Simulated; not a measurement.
# Vibrational spectrum of crystalline Be₂C

Be₂C, cubic, space group Fm3̄m (No. 225); a = 4.328 Å. Frequencies computed with PBE by density-functional perturbation theory on 4 × 4 × 4 wavevectors (a plane-wave cutoff of 420 eV and 12 × 12 × 12 k-points), at the computed lattice constants. The density of states is smoothed a little.

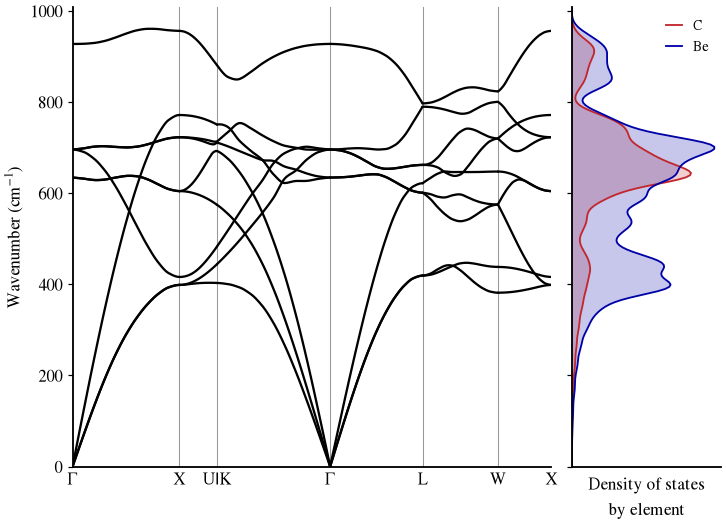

The primitive cell holds three atoms, which makes nine branches: three acoustic ones and six optical ones. The top of the dispersion is 961 cm⁻¹, reached between X and Γ, about 30 % of the way from X. The slopes of the acoustic branches next to Γ give speeds of sound towards X of 8.7 km/s for the two transverse waves and 15.4 km/s for the longitudinal one. The zero-point energy comes to 114 meV per atom. Close to Γ the long-range electric field of the longitudinal optical vibrations matters: towards X the highest mode starts at 928 cm⁻¹, while without that field no zone-centre mode would lie above 696 cm⁻¹.

The run (DFPT phonons, PBE, Be2C, 3 atoms, k-mesh 12×12×12, cutoff 420 eV, q-mesh 4×4×4) took 61 s on 4 threads of Arm Neoverse V1, shared host.
